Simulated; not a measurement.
Single-point calculation, with input and output: La₂NiSi₃

System: La₂NiSi₃ (P-6m2, 6 atoms in the cell).
Method: DFT r2SCAN, scalar-relativistic, plane waves, PAW, no spin polarisation.

The structure derives from a Materials Project entry. Figures and captions count atoms from 1; the log counts them from 0 in places.

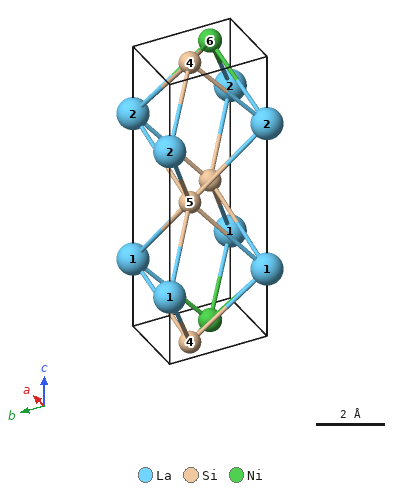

The structure (ball-and-stick view of the cell of the calculation, seen at an oblique angle; atoms are numbered from 1 in the order of the input). An atom can appear more than once, as a periodic image. Near neighbours in the periodic cell (some may lie outside the picture): La has 3 Ni at 3.15 Å and 9 Si at 3.15 to 3.27 Å; Si has 6 La at 3.27 Å and 3 Si at 2.37 Å; Si has 6 La at 3.15 Å and 3 Ni at 2.37 Å; Ni has 6 La at 3.15 Å and 3 Si at 2.37 Å.

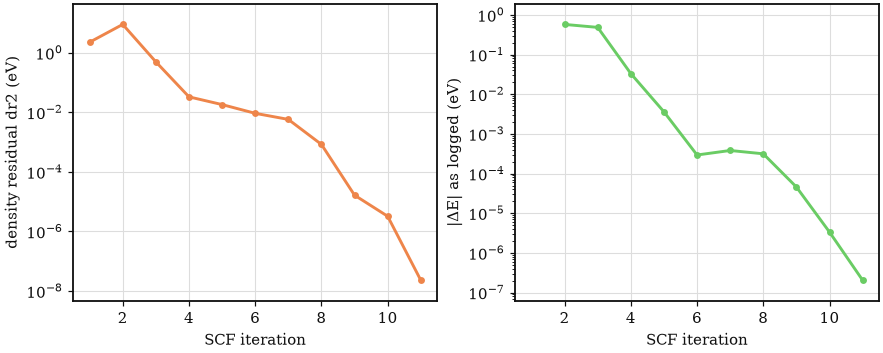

Convergence of the self-consistent field: density residual dr2 and size of the energy change against the SCF iteration. The residual comes down, with one marked jump up, by a factor of about 4, at step 2.

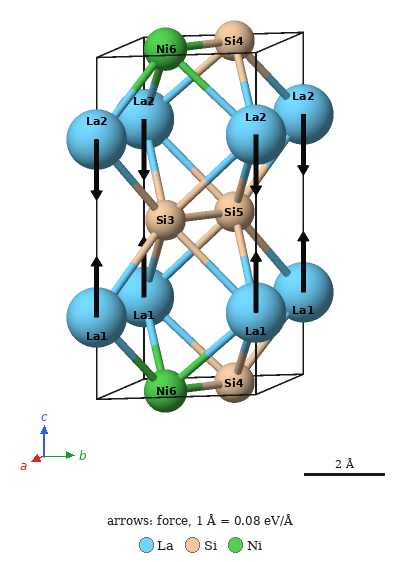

Forces on the atoms as black arrows (ball-and-stick view of the cell of the calculation, seen slightly off an axis; atoms are numbered from 1 in the order of the input). The largest act on La1, La2 (0.13 eV/Å). The geometry is not a stationary point of this energy.

The input and output of the run follow.

## Input file
```yaml
crystal:
  lattice:
    - [4.1057179231, 0.0, 0.0]
    - [-2.0528589616, 3.5556560222, 0.0]
    - [0.0, 0.0, 8.64616]
  atoms:
    - { symbol: La, position: [0.0, 0.0, 0.239847] }
    - { symbol: La, position: [0.0, 0.0, 0.760153] }
    - { symbol: Si, position: [0.66666667, 0.33333333, 0.5] }
    - { symbol: Si, position: [0.33333333, 0.66666667, 0.0] }
    - { symbol: Si, position: [0.33333333, 0.66666667, 0.5] }
    - { symbol: Ni, position: [0.66666667, 0.33333333, 0.0] }
basis:
  ecutwfc: 500
  fft_grid_basis: typed
kpoints:
  mp_grid: { grid: [9, 9, 4] }
hamiltonian:
  xc: r2scan
  pseudopotentials: { kind: paw }
scf:
  occupations: { method: gaussian, width: 0.05 }
output:
  forces: true
  stress: true
  eigenvalues: true
  bader: true
  write_density: true
  volumetric_format: npy
  elf: true
```

Launched with:
```bash
dft run input.yaml --threads 2 --pin off --max-ram 4096MiB --backend cpu --events-out ev --progress --plain --runs-dir out
```

## Output
```
Engine: dft, aarch64-unknown-linux-gnu
Pseudopotentials: kind: paw
Pseudopotential: La, paw, valence charge 11, recommended cutoff 500 eV (meta_gga), La.paw
Pseudopotential: Si, paw, valence charge 4, recommended cutoff 500 eV (meta_gga), Si.paw
Pseudopotential: Ni, paw, valence charge 18, recommended cutoff 500 eV (meta_gga), Ni.paw
Functional definition: r2SCAN
  parameter k0 = 0.174
  parameter k1 = 0.065
  parameter a1 = 4.9479
  exchange = r2scan_x(k0 = k0, k1 = k1, a1 = a1)
  correlation = r2scan_c
Crystal: 6 atoms, lattice volume = 126.221 Å³
Basis set: ecut = 500 eV, 3253 PW (Γ), exchange–correlation on 120×120×256 points (64 copies of the dense FFT grid, shifted against one another)
Bands: 32, of which v1, the nominal top of the filled ones, is band 26 counted from 1 (25 counted from 0)
Symmetry: 12 space group operations
Space group: P-6m2 (ITA 187), of the structure as read, at distance tolerance 5.0e-5 Å
k-points: 36 of 324 (time reversal used)
Non-local potential: La, projectors of the file, l = 0: 3, l = 1: 2, l = 2: 2, l = 3: 3
Non-local potential: Si, projectors of the file, l = 0: 2, l = 1: 2, l = 2: 2
Non-local potential: Ni, projectors of the file, l = 0: 3, l = 1: 2, l = 2: 3, l = 3: 1
PAW form: soft (Blöchl's): semilocal exchange-correlation on the pseudo side does not see the compensation charge
PAW frozen core: La, regenerated for the run's functional (the file was generated under x = pbe(κ = 0.804, μ = 0.2195149727645171), c = pbe(β = 0.06672455060314922))
PAW frozen core: Si, regenerated for the run's functional (the file was generated under x = pbe(κ = 0.804, μ = 0.2195149727645171), c = pbe(β = 0.06672455060314922))
PAW frozen core: Ni, regenerated for the run's functional (the file was generated under x = pbe(κ = 0.804, μ = 0.2195149727645171), c = pbe(β = 0.06672455060314922))
PAW one-centre angular grid: La, 974 points (default); XC on 160 Gauss nodes
PAW one-centre angular grid: Si, 302 points (default); XC on 160 Gauss nodes
PAW one-centre angular grid: Ni, 590 points (default); XC on 160 Gauss nodes
Initial density: superposition of atomic densities (neutral atoms: chi_scale 0, normalization atom), corrected by the library's trained network
Initial wavefunctions: pseudopotential atomic-orbital guess
Functional: x = r2scan, c = r2scan; τ floored in thin density (d = 2e-4 eV/Å³)
SCF iter   1: F=—  HF=-20296.183589 eV  |F-HF|=—  |Δ(HF+E_count)|=         —  Δρ=3.48e-2  dr2=2.26e0  dr2_τ=8.29e-2  ethr=1.77e-3  ⟨swp⟩=6.9  Hψ=5565  notcnv=0
preconditioner: auto → Kerker (q_TF=auto, 2.353 Å⁻¹)  [metal: Δε(μ)=0.023 eV  Ē_g=9.293 eV  σ=0.050 eV  W_gap=0.25  n_scr=36 (ndim 8)  ℏωp=20.9 eV  f_vac=0.000  D(μ)=5.33/eV (n_scr^D=36)]
SCF iter   2: F=—  HF=-20296.759504 eV  |F-HF|=—  |Δ(HF+E_count)|=   5.76e-1  Δρ=9.39e-2  dr2=8.95e0  dr2_τ=3.91e-2  ethr=1.77e-3  ⟨swp⟩=4.4  Hψ=2751  notcnv=0  defer=56  recentre
SCF iter   3: F=—  HF=-20296.274747 eV  |F-HF|=—  |Δ(HF+E_count)|=   4.85e-1  Δρ=1.50e-2  dr2=4.96e-1  dr2_τ=6.47e-4  ethr=1.77e-3  ⟨swp⟩=3.1  Hψ=2656  notcnv=0  defer=48
SCF iter   4: F=—  HF=-20296.241572 eV  |F-HF|=—  |Δ(HF+E_count)|=   3.32e-2  Δρ=5.08e-3  dr2=3.31e-2  dr2_τ=1.55e-4  ethr=9.53e-4  ⟨swp⟩=3.0  Hψ=1709  notcnv=0  defer=58
SCF iter   5: F=—  HF=-20296.237960 eV  |F-HF|=—  |Δ(HF+E_count)|=   3.61e-3  Δρ=4.42e-3  dr2=1.82e-2  dr2_τ=2.69e-4  ethr=6.36e-5  ⟨swp⟩=3.4  Hψ=1829  notcnv=0  defer=59
SCF iter   6: F=—  HF=-20296.238254 eV  |F-HF|=—  |Δ(HF+E_count)|=   2.94e-4  Δρ=1.79e-3  dr2=9.26e-3  dr2_τ=1.51e-4  ethr=3.51e-5  ⟨swp⟩=2.8  Hψ=1683  notcnv=0  defer=59
SCF iter   7: F=—  HF=-20296.237871 eV  |F-HF|=—  |Δ(HF+E_count)|=   3.82e-4  Δρ=1.85e-3  dr2=5.79e-3  dr2_τ=2.07e-5  ethr=1.78e-5  ⟨swp⟩=1.0  Hψ=1094  notcnv=0  defer=59
SCF iter   8: F=—  HF=-20296.237556 eV  |F-HF|=—  |Δ(HF+E_count)|=   3.15e-4  Δρ=7.09e-4  dr2=8.37e-4  dr2_τ=3.72e-6  ethr=1.11e-5  ⟨swp⟩=1.0  Hψ=1094  notcnv=0  defer=59
SCF iter   9: F=—  HF=-20296.237510 eV  |F-HF|=—  |Δ(HF+E_count)|=   4.59e-5  Δρ=8.75e-5  dr2=1.65e-5  dr2_τ=9.86e-8  ethr=1.61e-6  ⟨swp⟩=1.8  Hψ=1186  notcnv=0  defer=59
SCF iter  10: F=—  HF=-20296.237507 eV  |F-HF|=—  |Δ(HF+E_count)|=   3.35e-6  Δρ=4.43e-5  dr2=3.24e-6  dr2_τ=2.08e-8  ethr=3.17e-8  ⟨swp⟩=2.1  Hψ=1655  notcnv=0  defer=59
SCF iter  11: F=-20296.237507 eV  HF=-20296.237507 eV  |F-HF|=9.09e-10  |Δ(HF+E_count)|=   2.05e-7  Δρ=3.01e-6  dr2=2.31e-8  dr2_τ=3.02e-10  ethr=1.92e-10  ⟨swp⟩=13.5  Hψ=6902  notcnv=0
SCF 1 converged in 11 iterations: F = -20296.237507 eV  dr2 = 2.31e-8
  greatest PAW one-centre occupation: 1.001 electrons in one spin orbital (limit 2), on the Ni atom at site 5 (counted from 0), in its partial waves of l = 1
SCF converged after 11 iterations
Free energy (F): -20296.237507 eV
Harris-Foulkes:  -20296.237507 eV  (|F-HF|=9.09e-10)
Internal energy: -20296.233251 eV  (E = F + TS)
E sigma→0 (E₀):  -20296.235379 eV
Entropy (-TS):   -0.004256 eV (-0.709 meV/atom)
Fermi energy:    11.283835 eV
--- Per-component energies (eV) ---
  E_band       = -446.180783
  E_kinetic    = 792.365406
  E_local      = -6719.798076  (includes V_loc(G=0)·N_el)
  E_nonlocal   = 903.297095
  E_hartree    = 2917.296386
  E_xc         = -499.763432
  E_vxc        = -590.001785  (∫ρ·V_xc dr)
  E_paw        = -14079.826427  (= ΣΔE_a)
  E_vpaw       = -697.591945  (= ΣTr[D̂ρ^β])
  E_aug_tail   = 0.000246  (compensation charges beyond the density's cutoff)
  E_vtau       = 30.955758  (kinetic-family band-sum trace: ∫τ·v_τ [+ j·A + Jᵃ·Aᵃ] dr)
  E_ewald      = -3609.412105
  E_core_change = -0.392343  (= ΣΔE_core)
  E_smearing   = -0.004256  (= −TS)
  E_closure    = -0.000000  (closes the sum)
  Σ components = -20296.237507   (vs F -20296.237507, Δ=0.00e0)
--- Forces (eV/Å), atoms counted from 1 ---
  atom   1  La     0.00000000    -0.00000000     0.12511086
  atom   2  La     0.00000000    -0.00000000    -0.12511086
  atom   3  Si    -0.00000000    -0.00000000    -0.00000000
  atom   4  Si    -0.00000000    -0.00000000    -0.00000000
  atom   5  Si     0.00000000     0.00000000     0.00000000
  atom   6  Ni     0.00000000    -0.00000000    -0.00000000
  max |Σ_I F_I| component: 1.19e-16 eV/Å
--- Stress (GPa, compression-positive) ---
       -0.715931       0.000000      -0.000000
        0.000000      -0.715931      -0.000000
       -0.000000      -0.000000       1.291725
  P = ⅓ Tr σ = -0.0467 GPa (-0.467 kbar)
--- Band table (eV; the first three rows and the last of 36) ---
  k-point 0: bands = ["-95.1774", "-54.1365", "-54.1365", "-54.0275", "-22.0533", "-22.0338", "-5.8931", "-5.3810", "-5.1590", "-5.1590", "-5.1245", "-5.1245", "-0.1499", "3.1005", "6.8394", "8.3003", "8.3003", "8.6178", "8.6178", "9.1968", "9.5586", "9.5586", "10.2984", "10.7142", "11.4404", "11.5486", "11.5486", "12.2559", "12.2559", "13.0785", "13.0785", "13.1961"]
  k-point 1: bands = ["-95.1774", "-54.1365", "-54.1365", "-54.0275", "-22.0509", "-22.0362", "-5.8253", "-5.4643", "-5.1544", "-5.1544", "-5.1291", "-5.1291", "-0.0842", "2.9742", "7.1247", "8.3303", "8.3303", "8.5817", "8.5817", "9.0788", "9.5796", "9.5796", "9.9153", "10.7543", "11.5727", "11.5727", "11.8121", "12.0901", "12.0901", "13.1706", "13.3623", "13.3623"]
  k-point 2: bands = ["-95.1774", "-54.1365", "-54.1365", "-54.0274", "-22.0471", "-22.0400", "-5.6574", "-5.6476", "-5.1464", "-5.1464", "-5.1371", "-5.1371", "-0.0155", "2.8509", "7.4994", "8.3709", "8.3709", "8.5357", "8.5357", "8.7979", "9.5993", "9.5993", "9.7129", "10.7405", "11.6225", "11.6225", "11.9408", "11.9408", "12.4903", "12.5828", "13.3267", "13.6510"]
  k-point 35: bands = ["-95.1774", "-54.1367", "-54.1366", "-54.0274", "-21.9883", "-21.9822", "-5.5857", "-5.5795", "-5.5568", "-5.5556", "-5.4401", "-5.3778", "2.4858", "2.4953", "4.0358", "6.2052", "7.1964", "8.7942", "9.0421", "9.2575", "9.3032", "9.4497", "9.6921", "9.8449", "10.1474", "11.1151", "11.7470", "13.5996", "13.6113", "13.7647", "13.8181", "13.8698"]
--- Bader charges: 6 sites ---
  site symbol  charge [e]  shift [e]
     0     La      1.4544     0.0000
     1     La      1.4544     0.0000
     2     Si     -0.6865     0.0004
     3     Si     -0.8041     0.0063
     4     Si     -0.6643     0.0004
     5     Ni     -0.7540     0.0063
  estimated error of the sums over rays = 7.9e-4 e
```

## Summary

| quantity | value |
| --- | --- |
| outcome | converged |
| space group (tolerance 0.01 Å) | P-6m2 (187) |
| electrons treated | 52 |
| free energy | −20296.2375 eV |
| Fermi energy | 11.284 eV |
| gap on the k-point mesh | none (metallic) |
| pressure | −0.05 GPa |
| largest force (length of the vector) | 0.125 eV/Å |
| hardware | 2 threads of Arm Neoverse N1, 98 GiB of memory available, shared host |
| wall time | 91 s (CPU time 3 min) |
| peak memory | 0.64 GiB |

The run has no spin polarisation, so a magnetic state may lie lower.
